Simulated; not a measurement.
ThCN: geometry relaxation

- system: ThCN (C2/m, 6 atoms in the cell)
- method: DFT PBE, scalar-relativistic, plane waves, PAW, no spin polarisation

The structure derives from a Materials Project entry. Figures and captions count atoms from 1; the log counts them from 0 in places.

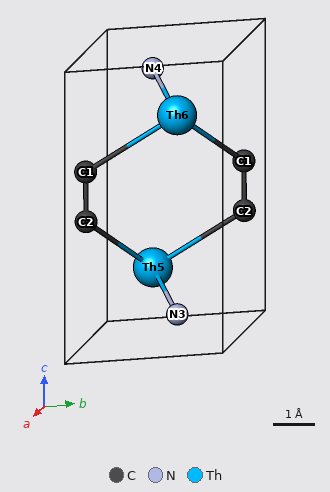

Figure 1. The input geometry (ball-and-stick view of the reduced cell, seen slightly off an axis; atoms are numbered from 1 in the order of the input). Near neighbours in the crystal (not all of them lie inside the picture): C has 1 C at 1.26 Å and 3 Th at 2.82 Å; N has 4 Th at 2.36 to 2.38 Å; Th has 3 C at 2.82 Å and 4 N at 2.36 to 2.38 Å.

The input:
```yaml
crystal:
  lattice:
    - [3.4686108717, -2.003187415, 0.1160341267]
    - [3.4686108717, 2.003187415, 0.1160341267]
    - [-0.2622679346, 0.0, 7.4111791397]
  atoms:
    - { symbol: C, position: [0.500817003, 0.500817003, 0.4149714063] }
    - { symbol: C, position: [0.499182997, 0.499182997, 0.5850285937] }
    - { symbol: "N", position: [0.1663840994, 0.1663840994, 0.8793439435] }
    - { symbol: "N", position: [0.8336159006, 0.8336159006, 0.1206560565] }
    - { symbol: Th, position: [0.8329802324, 0.8329802324, 0.8030420973] }
    - { symbol: Th, position: [0.1670197676, 0.1670197676, 0.1969579027] }
basis:
  ecutwfc: 420
  ecutrho_ratio: 4
kpoints:
  mp_grid: { grid: [6, 6, 4] }
hamiltonian:
  xc: pbe
scf:
  occupations: { method: gaussian, width: 0.05 }
output:
  forces: true
  stress: true
  eigenvalues: true
relax:
  f_tol: 0.01
  max_steps: 40
  cell: { stress_tol: 0.1, fix: [volume] }
```

Command:
```bash
dft run input.yaml --threads 8 --pin off --max-ram 12288MiB --backend cpu --events-out ev --progress --plain --runs-dir out
```

Output:
```
Engine: dft, aarch64-unknown-linux-gnu
Pseudopotentials: kind: paw
Pseudopotential: C, paw, valence charge 4, recommended cutoff 420 eV (normal), C.paw
Pseudopotential: N, paw, valence charge 5, recommended cutoff 420 eV (normal), N.paw
Pseudopotential: Th, paw, valence charge 12, recommended cutoff 420 eV (normal), Th.paw
Functional definition: PBE
  parameter kappa = 0.804
  parameter beta = 0.06672455060314922
  exchange = pbe_x(kappa = kappa, mu = beta*pi^2/3)
  correlation = pbe_c(beta = beta)
Crystal: 6 atoms, lattice volume = 103.112 Å³
Basis set: ecut = 420 eV, 2041 PW (Γ), exchange–correlation on 54×54×100 points (8 copies of the dense FFT grid, shifted against one another)
Bands: 27, of which v1, the nominal top of the filled ones, is band 21 counted from 1 (20 counted from 0)
Symmetry: 4 space group operations
Space group: C2/m (ITA 12), of the structure as read, at distance tolerance 4.7e-5 Å
k-points: 47 of 144
Non-local potential: C, projectors of the file, l = 0: 2, l = 1: 2, l = 2: 1
Non-local potential: N, projectors of the file, l = 0: 2, l = 1: 2, l = 2: 1
Non-local potential: Th, projectors of the file, l = 0: 3, l = 1: 2, l = 2: 2, l = 3: 3
PAW form: soft (Blöchl's): semilocal exchange-correlation on the pseudo side does not see the compensation charge
PAW one-centre angular grid: C, 110 points (default); XC on 64 Gauss nodes
PAW one-centre angular grid: N, 110 points (default); XC on 64 Gauss nodes
PAW one-centre angular grid: Th, 590 points (default); XC on 64 Gauss nodes
Initial density: superposition of atomic densities (neutral atoms: chi_scale 0, normalization atom), corrected by the library's trained network
Initial wavefunctions: pseudopotential atomic-orbital guess
Functional: x = pbe(κ = 0.804, μ = 0.2195149727645171), c = pbe(β = 0.06672455060314922)
SCF iter   1: F=—  HF=-27742.813735 eV  |F-HF|=—  |Δ(HF+E_count)|=         —  Δρ=5.01e-3  dr2=2.33e-2  ethr=1.77e-3  ⟨swp⟩=5.4  Hψ=5965  notcnv=0
preconditioner: auto → Resta (q_TF=auto, 2.349 Å⁻¹)  ε∞=4.9  [insulator: Δε(μ)=2.054 eV  Ē_g=11.428 eV  σ=0.050 eV  W_gap=1.00  n_scr=22 (ndim 8)  ℏωp=22.5 eV  f_vac=0.004  D(μ)=0.00/eV (n_scr^D=0)  ε∞_Penn≈4.9]
SCF iter   2: F=—  HF=-27742.816167 eV  |F-HF|=—  |Δ(HF+E_count)|=   2.43e-3  Δρ=2.59e-3  dr2=3.63e-3  ethr=5.56e-5  ⟨swp⟩=2.0  Hψ=2418  notcnv=0  defer=75
SCF iter   3: F=—  HF=-27742.818092 eV  |F-HF|=—  |Δ(HF+E_count)|=   1.93e-3  Δρ=1.26e-3  dr2=1.02e-3  ethr=8.63e-6  ⟨swp⟩=2.0  Hψ=1631  notcnv=0  defer=75
SCF iter   4: F=—  HF=-27742.819118 eV  |F-HF|=—  |Δ(HF+E_count)|=   1.03e-3  Δρ=2.40e-4  dr2=5.76e-5  ethr=2.42e-6  ⟨swp⟩=2.9  Hψ=2061  notcnv=0  defer=75
SCF iter   5: F=—  HF=-27742.819174 eV  |F-HF|=—  |Δ(HF+E_count)|=   5.53e-5  Δρ=7.30e-5  dr2=8.89e-6  ethr=1.37e-7  ⟨swp⟩=2.1  Hψ=1713  notcnv=0  defer=75
SCF iter   6: F=—  HF=-27742.819184 eV  |F-HF|=—  |Δ(HF+E_count)|=   1.03e-5  Δρ=1.92e-5  dr2=5.00e-7  ethr=2.12e-8  ⟨swp⟩=2.1  Hψ=1788  notcnv=0  defer=75
SCF iter   7: F=-27742.819184 eV  HF=-27742.819184 eV  |F-HF|=1.49e-8  |Δ(HF+E_count)|=   4.90e-7  Δρ=4.17e-6  dr2=2.38e-8  ethr=2.38e-10  ⟨swp⟩=12.9  Hψ=6692  notcnv=0
SCF 1 converged in 7 iterations: F = -27742.819184 eV  dr2 = 2.38e-8
  greatest PAW one-centre occupation: 0.979 electrons in one spin orbital (limit 2), on the Th atom at site 5 (counted from 0), in its partial waves of l = 0
relax step   1: F+E_penalty+E_count = -27742.81918443 eV  Δ(F+E_penalty+E_count) = +0.000e0 eV  max|allowed force component| = 6.160e-3 eV/Å  Δτ_max = 0.0000 Å  P = -0.082 GPa  Ω = 103.112 Å³  fix = [volume]  reactions: volume -0.082 GPa  (7 SCF iters, dr2 threshold 1.00e-7 eV, accepted)
Initial density: handed on by an earlier stage of this run
Initial wavefunctions: pseudopotential atomic-orbital guess (no wavefunctions were taken with the density)
iter 1 solved again at ethr=1.66e-8 eV; its pass at ethr=3.10e-3 eV (dr2=6.97e-6 eV) is discarded
SCF iter   1: F=—  HF=-27742.819204 eV  |F-HF|=—  |Δ(HF+E_count)|=         —  Δρ=4.72e-6  dr2=2.56e-8  ethr=1.66e-8  ⟨swp⟩=5.2  Hψ=10818  notcnv=0
preconditioner: auto → Resta (q_TF=auto, 2.349 Å⁻¹)  ε∞=4.9  [insulator: Δε(μ)=2.001 eV  Ē_g=11.395 eV  σ=0.050 eV  W_gap=1.00  n_scr=22 (ndim 8)  ℏωp=22.5 eV  f_vac=0.006  D(μ)=0.00/eV (n_scr^D=0)  ε∞_Penn≈4.9]
SCF iter   2: F=—  HF=-27742.819184 eV  |F-HF|=—  |Δ(HF+E_count)|=   1.96e-5  Δρ=2.90e-6  dr2=1.24e-8  ethr=6.10e-11  ⟨swp⟩=3.1  Hψ=2591  notcnv=0
SCF iter   3: F=—  HF=-27742.819184 eV  |F-HF|=—  |Δ(HF+E_count)|=   8.20e-9  Δρ=1.92e-6  dr2=5.62e-9  ethr=2.96e-11  ⟨swp⟩=2.0  Hψ=1712  notcnv=0
SCF iter   4: F=—  HF=-27742.819184 eV  |F-HF|=—  |Δ(HF+E_count)|=   1.39e-9  Δρ=1.04e-6  dr2=4.73e-10  ethr=1.34e-11  ⟨swp⟩=2.0  Hψ=1833  notcnv=0
SCF iter   5: F=-27742.819184 eV  HF=-27742.819184 eV  |F-HF|=9.09e-11  |Δ(HF+E_count)|=  2.29e-10  Δρ=5.20e-7  dr2=9.92e-11  ethr=1.00e-12  ⟨swp⟩=8.8  Hψ=5651  notcnv=0
SCF 2 converged in 5 iterations: F = -27742.819184 eV  dr2 = 9.92e-11
relax step   2: F+E_penalty+E_count = -27742.81918444 eV  Δ(F+E_penalty+E_count) = -5.031e-9 eV  max|allowed force component| = 6.132e-3 eV/Å  Δτ_max = 0.0000 Å  P = -0.082 GPa  Ω = 103.112 Å³  fix = [volume]  reactions: volume -0.082 GPa  stress off target by 1.76e-2 GPa on what of the cell is left free  SCF on the basis re-selected at this cell (its energy is not comparable with the rows above)  (5 SCF iters)
```

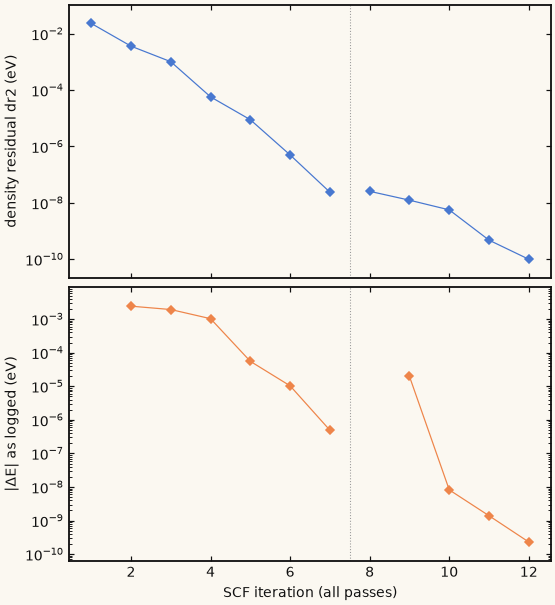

Figure 2. Convergence of the self-consistent field: density residual dr2 and size of the energy change against the SCF iteration. The dotted lines part the SCF passes of the relaxation: geometry steps, rejected trials and re-solves on a re-selected basis. The passes take 7 and 5 iterations.

```
basis re-selected at this cell: Δ(F+E_penalty+E_count) = -5.031e-9 eV, ΔP = +0.000 GPa vs the last step (what re-selecting the basis moved, of the pressure what is left beyond the Pulay correction that the steps carried, after the strain that the cell walked since its last selection, with what the two solves' SCF thresholds leave and, on support functions, any second-order correction that the steps lacked; it is no measure of the basis error at this ecutwfc). This SCF's stress stands 1.76e-2 GPa from its target on what of the cell is left free (relax.cell.stress_tol is 1.00e-1 GPa) and its largest allowed force component is 6.13e-3 eV/Å (relax.f_tol is 1.00e-2 eV/Å): within both
SCF converged after 5 iterations
Free energy (F): -27742.819184 eV
Harris-Foulkes:  -27742.819184 eV  (|F-HF|=9.09e-11)
Internal energy: -27742.819184 eV  (E = F + TS)
E sigma→0 (E₀):  -27742.819184 eV
Fermi energy:    11.760506 eV
--- Per-component energies (eV) ---
  E_band       = -15.990330
  E_kinetic    = 887.823923
  E_local      = -1599.724341  (includes V_loc(G=0)·N_el)
  E_nonlocal   = 465.382018
  E_hartree    = 500.077112
  E_xc         = -994.196502
  E_vxc        = -626.575167  (∫ρ·V_xc dr)
  E_paw        = -24549.096232  (= ΣΔE_a)
  E_vpaw       = -143.051162  (= ΣTr[D̂ρ^β])
  E_aug_tail   = 0.000200  (compensation charges beyond the density's cutoff)
  E_ewald      = -2453.085363
  E_smearing   = -0.000000  (= −TS)
  E_closure    = 0.000000  (closes the sum)
  Σ components = -27742.819184   (vs F -27742.819184, Δ=0.00e0)
--- Forces (eV/Å), atoms counted from 1 ---
  atom   1  C      0.00000748    -0.00000000     0.00613169
  atom   2  C     -0.00000748     0.00000000    -0.00613169
  atom   3  N      0.00022103     0.00000000    -0.00338613
  atom   4  N     -0.00022103    -0.00000000     0.00338613
  atom   5  Th     0.00087614     0.00000000    -0.00613020
  atom   6  Th    -0.00087614    -0.00000000     0.00613020
  max |Σ_I F_I| component: 0.00e0 eV/Å
--- Stress (GPa, compression-positive) ---
       -0.092288       0.000000       0.002007
        0.000000      -0.089562       0.000000
        0.002007       0.000000      -0.064738
  P = ⅓ Tr σ = -0.0822 GPa (-0.822 kbar)
--- Band table (eV; the first three rows and the last of 47) ---
  k-point 0: bands = ["-27.1406", "-27.0478", "-6.6905", "-5.0213", "-5.0199", "-4.9696", "-4.7907", "-4.7896", "-2.8756", "-1.7111", "-0.5004", "5.3358", "7.5715", "7.5734", "7.8776", "7.8782", "7.9089", "8.6276", "8.9277", "8.9299", "10.0414", "13.2108", "13.2304", "13.2509", "14.0090", "14.5078", "14.6107"]
  k-point 1: bands = ["-27.1401", "-27.0484", "-6.6476", "-5.1032", "-5.0213", "-5.0198", "-4.7906", "-4.7896", "-2.6801", "-1.7099", "-0.6448", "5.5254", "7.4118", "7.4142", "7.7245", "8.0356", "8.0359", "8.5249", "8.9844", "8.9858", "10.1726", "13.1626", "13.1740", "13.1963", "13.7686", "14.5785", "14.5857"]
  k-point 2: bands = ["-27.1395", "-27.0489", "-6.5997", "-5.2305", "-5.0213", "-5.0197", "-4.7905", "-4.7896", "-2.4740", "-1.7084", "-0.8100", "5.7532", "7.3131", "7.3160", "7.4734", "8.1263", "8.1263", "8.4782", "9.0500", "9.0504", "10.2726", "13.1012", "13.1017", "13.1213", "13.6488", "14.5666", "14.5717"]
  k-point 46: bands = ["-27.0593", "-27.0292", "-6.9157", "-6.8029", "-5.3253", "-5.2923", "-5.0679", "-5.0022", "-2.6664", "-0.1545", "0.3484", "5.7975", "6.3944", "8.0133", "8.0600", "8.5392", "8.6362", "8.8669", "9.6462", "9.9977", "10.0212", "12.8809", "13.2843", "13.3179", "14.3389", "14.3543", "14.6448"]
--- Relaxed structure (1 steps of the walk, 1 accepted, 1 SCFs on fresh bases) ---
  F+E_penalty+E_count = -27742.81918444 eV   max|allowed force component| = 6.132e-3 eV/Å   (the final SCF, on the basis selected at the relaxed cell)
  cell:  # Å, volume = 103.1118 Å³
    - [3.4686108717, -2.003187415, 0.1160341267]
    - [3.4686108717, 2.003187415, 0.1160341267]
    - [-0.2622679346, 0.0, 7.4111791397]
  atoms:
    - { symbol: C, position: [0.5008170030000001, 0.5008170030000001, 0.41497140629999996] }
    - { symbol: C, position: [0.499182997, 0.499182997, 0.5850285937] }
    - { symbol: N, position: [0.1663840994, 0.1663840994, 0.8793439435] }
    - { symbol: N, position: [0.8336159006000001, 0.8336159006000001, 0.1206560565] }
    - { symbol: Th, position: [0.8329802324, 0.8329802324, 0.8030420973] }
    - { symbol: Th, position: [0.16701976760000004, 0.16701976760000004, 0.19695790269999996] }
```

Trajectory as extended XYZ (Å, eV, eV/Å), 2 frames, from step=1 to step=2:
```
6
Lattice="3.4686 -2.0032 0.1160 3.4686 2.0032 0.1160 -0.2623 0.0000 7.4112" Properties=species:S:1:pos:R:3:forces:R:3 step=1 energy=-27742.81918 pressure_GPa=-0.08
C     3.3654    0.0000    3.1917    0.0000   0.0000   0.0062
C     3.3095    0.0000    4.4516    0.0000   0.0000  -0.0062
N     0.9236    0.0000    6.5556    0.0002   0.0000  -0.0034
N     5.7513    0.0000    1.0877   -0.0002   0.0000   0.0034
Th    5.5680    0.0000    6.1448    0.0009   0.0000  -0.0061
Th    1.1070    0.0000    1.4985   -0.0009   0.0000   0.0061
6
Lattice="3.4686 -2.0032 0.1160 3.4686 2.0032 0.1160 -0.2623 0.0000 7.4112" Properties=species:S:1:pos:R:3:forces:R:3 step=2 energy=-27742.81918 pressure_GPa=-0.08
C     3.3654    0.0000    3.1917    0.0000   0.0000   0.0061
C     3.3095    0.0000    4.4516    0.0000   0.0000  -0.0061
N     0.9236    0.0000    6.5556    0.0002   0.0000  -0.0034
N     5.7513    0.0000    1.0877   -0.0002   0.0000   0.0034
Th    5.5680    0.0000    6.1448    0.0009   0.0000  -0.0061
Th    1.1070    0.0000    1.4985   -0.0009   0.0000   0.0061
```

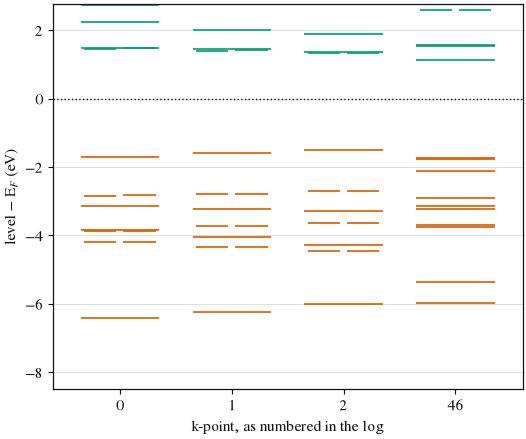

Figure 3. Kohn–Sham levels near the Fermi level (dotted) at the few k-points that the log prints; levels within 0.02 eV of each other stand side by side. Among these points the highest filled and lowest empty levels are 2.61 eV apart; the gap on the full mesh, 2.00 eV, has an edge at a point that isn't printed.

Key numbers:

```tsv
quantity	value
outcome	converged
space group (tolerance 0.01 Å)	C2/m (12)
electrons treated	42
free energy	−27742.8192 eV
Fermi energy	11.761 eV
gap on the k-point mesh	2.00 eV
pressure	−0.08 GPa
final volume	103.11 Å³
largest force (length of the vector) at the end	0.006 eV/Å
final cell	a = 4.007 Å, b = 4.007 Å, c = 7.416 Å, α = 90.10°, β = 90.10°, γ = 59.99°
hardware	8 threads of Arm Neoverse V1, 24 GiB of memory available, shared host
wall time	3 s (CPU time 21 s)
peak memory	0.58 GiB
```

Remarks:

Spin–orbit coupling is left out, which matters for Th.
